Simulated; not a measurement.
# CaGaSiH: energy and stress against strain

Aim: for CaGaSiH, see how energy and stress answer to the strain pattern (0, 0, 0, 0, 1, 0).

Program: an electronic-structure code. Level of theory: DFT r2SCAN, scalar-relativistic, plane waves, PAW. These are calculated values, not measurements.

## Step 1: The structure to begin with

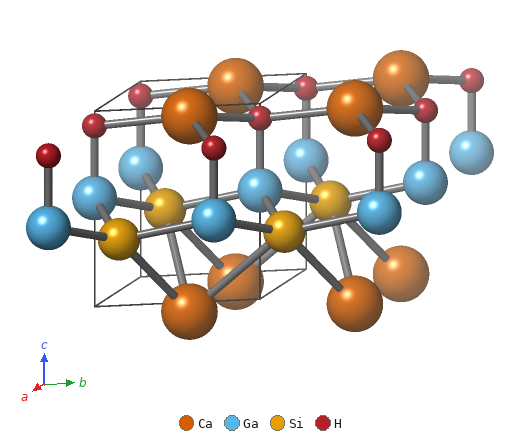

The starting structure, seen slightly off an axis (calcium orange, gallium blue, silicon amber, hydrogen red). 2×2×1 cells are drawn. Atoms on the faces are drawn again on the opposite ones.

Structure file:

```
CELL_PARAMETERS angstrom
4.09110 0.00000 0.00000
-2.04555 3.54300 0.00000
0.00000 0.00000 4.76280
ATOMIC_POSITIONS crystal
Ca 0.33333 0.66667 0.00000
Ga 0.00000 0.00000 0.55680
Si 0.66667 0.33333 0.43370
H 0.00000 0.00000 0.92500
```

The cell is taken as given, not relaxed at this level.

## Step 2: The reference cell

The reference gives a free energy of -6268.7975 eV, pressure -1.12 GPa, largest force 0.140 eV/Å and gap on the mesh 0.49 eV. It was computed beforehand with the settings of the runs below.

## Step 3: Next: energy and stress against strain

The cell is strained by ε times the Voigt pattern (0, 0, 0, 0, 1, 0) (xx, yy, zz, yz, xz, xy; engineering shear), with fractional coordinates fixed (clamped ions). The stress on the pattern is the sum of the stress components weighted by it, tension positive.

## Step 4: ε = -0.1000

Contents of input.yaml:

```yaml
crystal:
  lattice:
    - [4.0911015028, 0.0, -0.2045550751]
    - [-2.0455507514, 3.5429978309, 0.1022775376]
    - [-0.23814, 0.0, 4.7628]
  atoms:
    - { symbol: Ca, position: [0.3333333333, 0.6666666667, 0.0] }
    - { symbol: Ga, position: [0.0, 0.0, 0.5568] }
    - { symbol: Si, position: [0.6666666667, 0.3333333333, 0.4337] }
    - { symbol: H, position: [0.0, 0.0, 0.925] }
basis:
  ecutwfc: 500
kpoints:
  mp_grid: { grid: [12, 12, 8] }
hamiltonian:
  xc: r2scan
scf:
  occupations: { method: gaussian, width: 0.05 }
output:
  forces: true
  stress: true
  eigenvalues: true
```

The run is started by

```bash
dft run input.yaml --threads 1 --pin off --max-ram 2560MiB --backend cpu --events-out ev --progress --plain --runs-dir out
```

The program printed (excerpt; [...] marks lines left out):

```text
Warning: RAYON_NUM_THREADS=1 ignored (pool sized by the plan → 1); use --threads N
[...]
Pseudopotentials: kind: paw
Pseudopotential: Ca, paw, valence charge 10, recommended cutoff 500 eV (meta_gga), Ca.paw
Pseudopotential: Ga, paw, valence charge 13, recommended cutoff 500 eV (meta_gga), Ga.paw
Pseudopotential: Si, paw, valence charge 4, recommended cutoff 500 eV (meta_gga), Si.paw
Pseudopotential: H, paw, valence charge 1, recommended cutoff 500 eV (meta_gga), H.paw
Functional definition: r2SCAN
[...]
Crystal: 4 atoms, lattice volume = 68.863 Å³
Basis set: ecut = 500 eV, 1755 PW (Γ), exchange–correlation on 120×120×144 points (64 copies of the dense FFT grid, shifted against one another)
Bands: 18, of which v1, the nominal top of the filled ones, is band 14 counted from 1 (13 counted from 0)
Symmetry: 1 space group operations
Space group: P1 (ITA 1), of the structure as read, at distance tolerance 4.1e-5 Å
k-points: 580 of 1152 (time reversal used)
[...]
SCF iter   1: F=—  HF=-6268.653038 eV  |F-HF|=—  |Δ(HF+E_count)|=         —  Δρ=7.26e-3  dr2=3.83e-2  dr2_τ=1.12e-2  ethr=1.77e-3  ⟨swp⟩=7.5  Hψ=63554  notcnv=0
[...]
SCF iter   7: F=-6268.703014 eV  HF=-6268.703014 eV  |F-HF|=1.54e-8  |Δ(HF+E_count)|=   2.03e-7  Δρ=5.48e-6  dr2=2.25e-8  dr2_τ=4.60e-10  ethr=3.57e-10  ⟨swp⟩=5.2  Hψ=50102  notcnv=0
[...]
SCF converged after 7 iterations
Free energy (F): -6268.703014 eV
[...]
E sigma→0 (E₀):  -6268.703014 eV
Entropy (-TS):   -0.000000 eV (-0.000 meV/atom)
Fermi energy:    8.227377 eV
[...]
--- Forces (eV/Å), atoms counted from 1 ---
  atom   1  Ca    -0.01698131    -0.00770957    -0.04104025
  atom   2  Ga     0.26124628     0.00404725     0.03709689
  atom   3  Si    -0.38748977     0.02790621     0.15042755
  atom   4  H      0.14321396    -0.02423926    -0.14648317
[...]
--- Stress (GPa, compression-positive) ---
       -0.551990      -1.660753       4.449856
       -1.660753      -1.044213      -0.247742
        4.449856      -0.247742       0.012654
  P = ⅓ Tr σ = -0.5279 GPa (-5.279 kbar)
--- Band table (eV; the first three rows and the last of 580) ---
  k-point 0: bands = ["-35.1193", "-15.3225", "-15.2150", "-15.1904", "-7.6128", "-7.5488", "-7.5333", "-7.4901", "-7.4831", "-3.1800", "3.0315", "5.6806", "6.9555", "7.3126", "9.3250", "10.9398", "11.1894", "11.4970"]
[...]
```

It took 2.5 min on 1 thread of Arm Neoverse V2, shared host; peak memory 1.2 GiB.

## Step 5: At ε = 0.0750

Changes to input.yaml since step 4:

```diff
@@ -2,5 +2,5 @@
   lattice:
-    - [4.0911015028, 0.0, -0.2045550751]
-    - [-2.0455507514, 3.5429978309, 0.1022775376]
-    - [-0.23814, 0.0, 4.7628]
+    - [4.0911015028, 0.0, 0.1534163064]
+    - [-2.0455507514, 3.5429978309, -0.0767081532]
+    - [0.178605, 0.0, 4.7628]
   atoms:
```

The run is started by

```bash
dft run input.yaml --threads 1 --pin off --max-ram 2560MiB --backend cpu --events-out ev --progress --plain --runs-dir out
```

The program printed (excerpt; [...] marks lines left out):

```text
[...]
SCF converged after 7 iterations
Free energy (F): -6268.744615 eV
[...]
E sigma→0 (E₀):  -6268.744615 eV
Fermi energy:    8.200282 eV
[...]
--- Forces (eV/Å), atoms counted from 1 ---
  atom   1  Ca     0.01194007    -0.00451069    -0.03194327
  atom   2  Ga    -0.19790419     0.00208516     0.04196256
  atom   3  Si     0.29319743     0.01608990     0.13358878
  atom   4  H     -0.10722339    -0.01366161    -0.14360875
[...]
--- Stress (GPa, compression-positive) ---
       -0.887344       1.230967      -3.315409
        1.230967      -1.164019      -0.138790
       -3.315409      -0.138790      -0.306929
  P = ⅓ Tr σ = -0.7861 GPa (-7.861 kbar)
--- Band table (eV; the first three rows and the last of 580) ---
  k-point 0: bands = ["-35.1500", "-15.3507", "-15.2407", "-15.2217", "-7.6174", "-7.5518", "-7.5401", "-7.4936", "-7.4884", "-3.1858", "3.0068", "5.6628", "6.9980", "7.2651", "9.3149", "10.9655", "11.1567", "11.5727"]
[...]
```

Run time: 2.4 min. Hardware: 1 thread of Arm Neoverse V2, shared host; peak memory 1.2 GiB.

## Step 6: Point ε = -0.0500

Changes to input.yaml since step 5:

```diff
@@ -2,5 +2,5 @@
   lattice:
-    - [4.0911015028, 0.0, 0.1534163064]
-    - [-2.0455507514, 3.5429978309, -0.0767081532]
-    - [0.178605, 0.0, 4.7628]
+    - [4.0911015028, 0.0, -0.1022775376]
+    - [-2.0455507514, 3.5429978309, 0.0511387688]
+    - [-0.11907, 0.0, 4.7628]
   atoms:
```

The run is started by

```bash
dft run input.yaml --threads 1 --pin off --max-ram 2560MiB --backend cpu --events-out ev --progress --plain --runs-dir out
```

The program printed (excerpt; [...] marks lines left out):

```text
Warning: RAYON_NUM_THREADS=1 ignored (pool sized by the plan → 1); use --threads N
[...]
[... 6 set-up lines as earlier in the session ...]
[...]
Crystal: 4 atoms, lattice volume = 68.993 Å³
Basis set: ecut = 500 eV, 1769 PW (Γ), exchange–correlation on 120×120×144 points (64 copies of the dense FFT grid, shifted against one another)
Bands: 18, of which v1, the nominal top of the filled ones, is band 14 counted from 1 (13 counted from 0)
[... 1 set-up line as earlier in the session ...]
[...]
SCF iter   7: F=-6268.774066 eV  HF=-6268.774066 eV  |F-HF|=1.66e-8  |Δ(HF+E_count)|=   2.27e-7  Δρ=5.70e-6  dr2=2.37e-8  dr2_τ=4.95e-10  ethr=3.57e-10  ⟨swp⟩=5.4  Hψ=50224  notcnv=0
[...]
SCF converged after 7 iterations
Free energy (F): -6268.774066 eV
[...]
E sigma→0 (E₀):  -6268.774066 eV
Fermi energy:    8.177760 eV
[...]
--- Forces (eV/Å), atoms counted from 1 ---
  atom   1  Ca    -0.00757386    -0.00205890    -0.02540050
  atom   2  Ga     0.13287652     0.00086680     0.04525558
  atom   3  Si    -0.19669561     0.00727432     0.12159729
  atom   4  H      0.07138612    -0.00608098    -0.14145515
[...]
--- Stress (GPa, compression-positive) ---
       -1.126237      -0.813653       2.199748
       -0.813653      -1.249122      -0.061496
        2.199748      -0.061496      -0.533523
  P = ⅓ Tr σ = -0.9696 GPa (-9.696 kbar)
--- Band table (eV; the first three rows and the last of 580) ---
  k-point 0: bands = ["-35.1720", "-15.3710", "-15.2581", "-15.2452", "-7.6208", "-7.5533", "-7.5455", "-7.4958", "-7.4924", "-3.1899", "2.9891", "5.6501", "7.0409", "7.2187", "9.3077", "10.9931", "11.1221", "11.6438"]
[...]
```

Wall time 2.5 min (1 thread of Arm Neoverse V2, shared host); peak memory 1.2 GiB.

## Step 7: ε = 0.0250

Changes to input.yaml since step 6:

```diff
@@ -2,5 +2,5 @@
   lattice:
-    - [4.0911015028, 0.0, -0.1022775376]
-    - [-2.0455507514, 3.5429978309, 0.0511387688]
-    - [-0.11907, 0.0, 4.7628]
+    - [4.0911015028, 0.0, 0.0511387688]
+    - [-2.0455507514, 3.5429978309, -0.0255693844]
+    - [0.059535, 0.0, 4.7628]
   atoms:
@@ -22 +22,5 @@
   eigenvalues: true
+  write_density: true
+  write_potential: true
+  elf: true
+  volumetric_format: npy
```

The run is started by

```bash
dft run input.yaml --threads 1 --pin off --max-ram 2560MiB --backend cpu --events-out ev --progress --plain --runs-dir out
```

The program printed:

```text
Warning: RAYON_NUM_THREADS=1 ignored (pool sized by the plan → 1); use --threads N
Engine: dft, aarch64-unknown-linux-gnu
[... 6 set-up lines as earlier in the session ...]
  parameter k0 = 0.174
  parameter k1 = 0.065
  parameter a1 = 4.9479
  exchange = r2scan_x(k0 = k0, k1 = k1, a1 = a1)
  correlation = r2scan_c
Crystal: 4 atoms, lattice volume = 69.025 Å³
Basis set: ecut = 500 eV, 1785 PW (Γ), exchange–correlation on 120×120×144 points (64 copies of the dense FFT grid, shifted against one another)
Bands: 18, of which v1, the nominal top of the filled ones, is band 14 counted from 1 (13 counted from 0)
[... 2 set-up lines as earlier in the session ...]
k-points: 580 of 1152 (time reversal used)
Non-local potential: Ca, projectors of the file, l = 0: 3, l = 1: 2, l = 2: 2
Non-local potential: Ga, projectors of the file, l = 0: 2, l = 1: 2, l = 2: 3, l = 3: 1
Non-local potential: Si, projectors of the file, l = 0: 2, l = 1: 2, l = 2: 2
Non-local potential: H, projectors of the file, l = 0: 2, l = 1: 1
PAW form: soft (Blöchl's): semilocal exchange-correlation on the pseudo side does not see the compensation charge
PAW frozen core: Ca, regenerated for the run's functional (the file was generated under x = pbe(κ = 0.804, μ = 0.2195149727645171), c = pbe(β = 0.06672455060314922))
PAW frozen core: Ga, regenerated for the run's functional (the file was generated under x = pbe(κ = 0.804, μ = 0.2195149727645171), c = pbe(β = 0.06672455060314922))
PAW frozen core: Si, regenerated for the run's functional (the file was generated under x = pbe(κ = 0.804, μ = 0.2195149727645171), c = pbe(β = 0.06672455060314922))
PAW one-centre angular grid: Ca, 302 points (default); XC on 160 Gauss nodes
PAW one-centre angular grid: Ga, 590 points (default); XC on 160 Gauss nodes
PAW one-centre angular grid: Si, 302 points (default); XC on 160 Gauss nodes
PAW one-centre angular grid: H, 302 points (default); XC on 160 Gauss nodes
Initial density: superposition of atomic densities (neutral atoms: chi_scale 0, normalization atom), corrected by the library's trained network
Initial wavefunctions: pseudopotential atomic-orbital guess
Functional: x = r2scan, c = r2scan; τ floored in thin density (d = 2e-4 eV/Å³)
SCF iter   1: F=—  HF=-6268.743203 eV  |F-HF|=—  |Δ(HF+E_count)|=         —  Δρ=7.23e-3  dr2=3.88e-2  dr2_τ=1.10e-2  ethr=1.77e-3  ⟨swp⟩=7.6  Hψ=63821  notcnv=0
preconditioner: auto → Resta (q_TF=auto, 2.347 Å⁻¹)  ε∞=3.3  [insulator: Δε(μ)=0.390 eV  Ē_g=13.185 eV  σ=0.050 eV  W_gap=1.00  n_scr=20 (ndim 8)  ℏωp=20.0 eV  f_vac=0.000  D(μ)=0.00/eV (n_scr^D=0)  ε∞_Penn≈3.3]
SCF iter   2: F=—  HF=-6268.792727 eV  |F-HF|=—  |Δ(HF+E_count)|=   4.95e-2  Δρ=3.11e-3  dr2=8.58e-3  dr2_τ=1.25e-4  ethr=1.39e-4  ⟨swp⟩=2.2  Hψ=23596  notcnv=0
SCF iter   3: F=—  HF=-6268.791606 eV  |F-HF|=—  |Δ(HF+E_count)|=   1.12e-3  Δρ=1.86e-3  dr2=2.71e-3  dr2_τ=4.28e-5  ethr=3.06e-5  ⟨swp⟩=2.0  Hψ=18561  notcnv=0
SCF iter   4: F=—  HF=-6268.791597 eV  |F-HF|=—  |Δ(HF+E_count)|=   8.61e-6  Δρ=3.88e-4  dr2=1.02e-4  dr2_τ=7.90e-6  ethr=9.67e-6  ⟨swp⟩=3.0  Hψ=20783  notcnv=0
SCF iter   5: F=—  HF=-6268.791627 eV  |F-HF|=—  |Δ(HF+E_count)|=   2.97e-5  Δρ=9.09e-5  dr2=8.90e-6  dr2_τ=2.31e-7  ethr=3.65e-7  ⟨swp⟩=3.0  Hψ=18005  notcnv=0
SCF iter   6: F=—  HF=-6268.791630 eV  |F-HF|=—  |Δ(HF+E_count)|=   3.52e-6  Δρ=2.21e-5  dr2=3.98e-7  dr2_τ=1.21e-8  ethr=3.18e-8  ⟨swp⟩=3.0  Hψ=17981  notcnv=0
SCF iter   7: F=-6268.791631 eV  HF=-6268.791631 eV  |F-HF|=1.69e-8  |Δ(HF+E_count)|=   2.35e-7  Δρ=5.75e-6  dr2=2.40e-8  dr2_τ=5.02e-10  ethr=3.57e-10  ⟨swp⟩=9.1  Hψ=75939  notcnv=0
SCF 1 converged in 7 iterations: F = -6268.791631 eV  dr2 = 2.40e-8
SCF converged after 7 iterations
Free energy (F): -6268.791631 eV
Harris-Foulkes:  -6268.791631 eV  (|F-HF|=1.69e-8)
Internal energy: -6268.791631 eV  (E = F + TS)
E sigma→0 (E₀):  -6268.791631 eV
Fermi energy:    8.163781 eV
--- Per-component energies (eV) ---
  E_band       = -205.832824
  E_kinetic    = 447.134774
  E_local      = -2900.177692  (includes V_loc(G=0)·N_el)
  E_nonlocal   = 514.666949
  E_hartree    = 1259.054953
  E_xc         = -260.492890
  E_vxc        = -316.822511  (∫ρ·V_xc dr)
  E_paw        = -3385.742003  (= ΣΔE_a)
  E_vpaw       = -486.063342  (= ΣTr[D̂ρ^β])
  E_aug_tail   = -0.000469  (compensation charges beyond the density's cutoff)
  E_vtau       = 17.319810  (kinetic-family band-sum trace: ∫τ·v_τ [+ j·A + Jᵃ·Aᵃ] dr)
  E_ewald      = -1942.285085
  E_core_change = -0.950168  (= ΣΔE_core)
  E_smearing   = -0.000000  (= −TS)
  E_closure    = 0.000000  (closes the sum)
  Σ components = -6268.791631   (vs F -6268.791631, Δ=0.00e0)
--- Forces (eV/Å), atoms counted from 1 ---
  atom   1  Ca     0.00366998    -0.00052290    -0.02145798
  atom   2  Ga    -0.06672128     0.00020749     0.04715913
  atom   3  Si     0.09871716     0.00183701     0.11441888
  atom   4  H     -0.03566252    -0.00152150    -0.14012236
  max |Σ_I F_I| component: 3.34e-6 eV/Å
--- Stress (GPa, compression-positive) ---
       -1.269289       0.404722      -1.096700
        0.404722      -1.299998      -0.015345
       -1.096700      -0.015345      -0.668809
  P = ⅓ Tr σ = -1.0794 GPa (-10.794 kbar)
--- Band table (eV; the first three rows and the last of 580) ---
  k-point 0: bands = ["-35.1853", "-15.3831", "-15.2672", "-15.2607", "-7.6228", "-7.5534", "-7.5495", "-7.4968", "-7.4951", "-3.1924", "2.9785", "5.6424", "7.0844", "7.1732", "9.3033", "11.0227", "11.0876", "11.7102"]
  k-point 1: bands = ["-35.1852", "-15.3857", "-15.2671", "-15.2605", "-7.6213", "-7.5536", "-7.5496", "-7.4969", "-7.4952", "-3.1206", "2.5466", "6.0819", "7.1453", "7.2348", "9.4111", "10.5765", "10.6471", "11.6885"]
  k-point 2: bands = ["-35.1851", "-15.3919", "-15.2668", "-15.2602", "-7.6177", "-7.5540", "-7.5499", "-7.4971", "-7.4954", "-2.9286", "1.7551", "6.8914", "7.3110", "7.4027", "9.6713", "10.0518", "10.1168", "11.2174"]
  k-point 579: bands = ["-35.1792", "-15.3821", "-15.3531", "-15.2789", "-7.5963", "-7.5594", "-7.5346", "-7.5079", "-7.4824", "-0.7393", "1.0141", "2.6969", "5.6201", "5.7140", "9.3319", "10.8443", "12.0123", "12.5935"]
```

Wall time 3.1 min (1 thread of Arm Neoverse V2, shared host); peak memory 1.2 GiB.

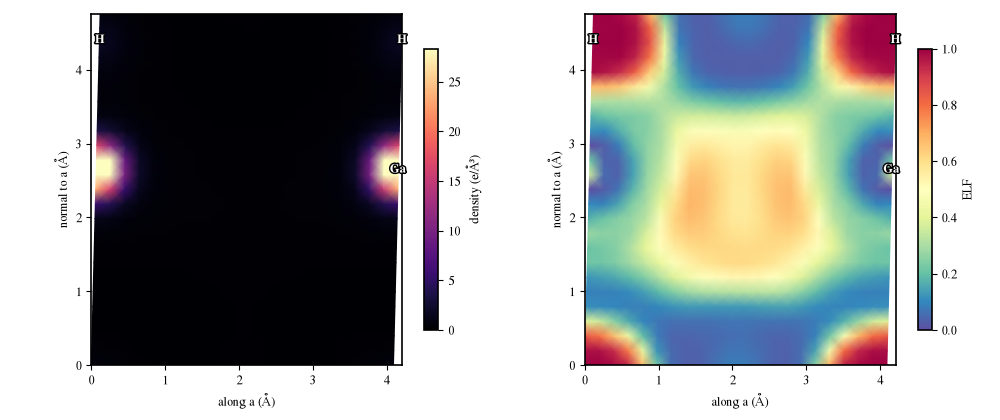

Density (left) and ELF (right) in a lattice plane of the grid's cell (edges 4.09 and 4.76 Å, at 0.000 of the third edge), which holds Ga and H. Only atoms in the plane are labelled; the density scale stops at 28.33 e/Å³. Both are smooth fields of the valence electrons: close to the nuclei they are not physical.

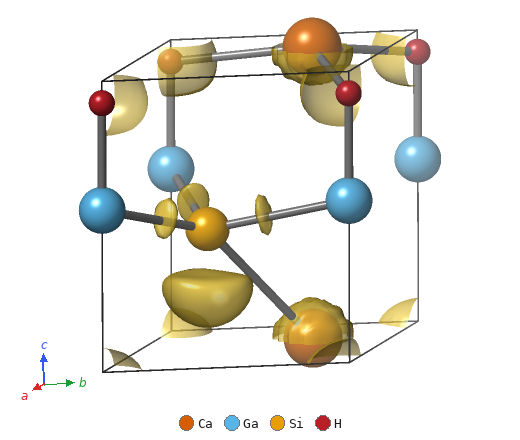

Surface of ELF = 0.85, drawn in one cell.

Maxima of ELF outside the ion cores: 1.00 at H; 0.93 beside Si, off the lines to its neighbours, 1.1 Å from Si; 0.86 on the Si–Ga line, 1.0 Å from Si.

## Step 8: The scan collected

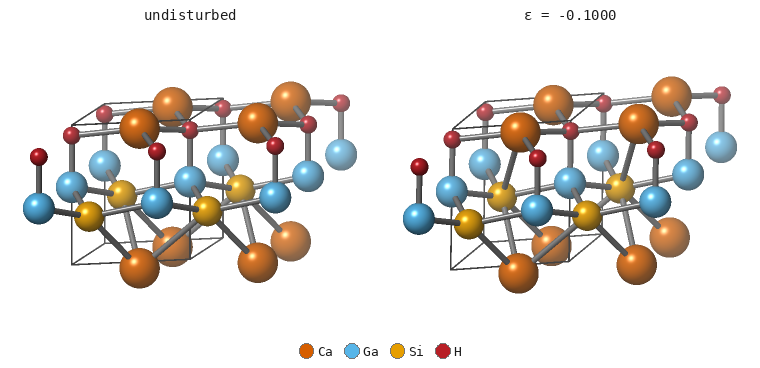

The undisturbed cell and the costliest point of the scan, at one scale, with neighbouring cells.

Collected from the runs (energy zero: the undisturbed cell):

```tsv
ε	ΔE (meV/atom)	stress on the pattern (GPa)	pressure (GPa)	gap on the mesh (eV)
-0.1000	23.6	-4.45	-0.5	0.28
-0.0500	5.9	-2.20	-1.0	0.41
0.0000	0.0	0.00	-1.1	0.49
0.0250	1.5	1.10	-1.1	0.46
0.0750	13.2	3.32	-0.8	0.35
```

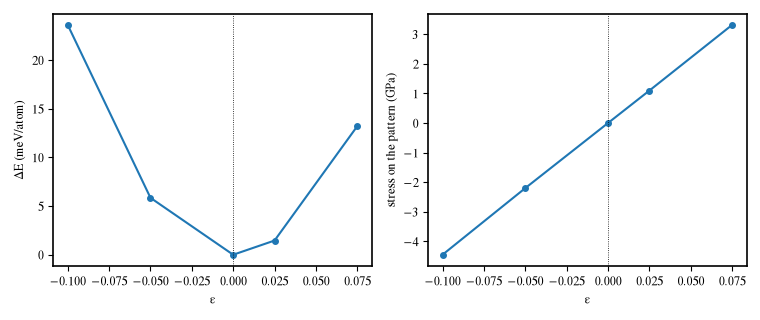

ΔE and stress on the pattern along the scan.

## Step 9: What came out

| quantity | value |
| --- | --- |
| slope of the stress at ε = 0, from the points at -0.0500, 0 and 0.0250 | 44 GPa |

From the stress slope, C55 is about 44 GPa with the ions clamped; letting the atoms relax could not make it stiffer. The step is wide, so higher orders mix in. The reference stands under -1.1 GPa, so this is no zero-stress constant. The undisturbed cell stays the lowest of the sampled points. The gap on the mesh stays between 0.28 and 0.49 eV.
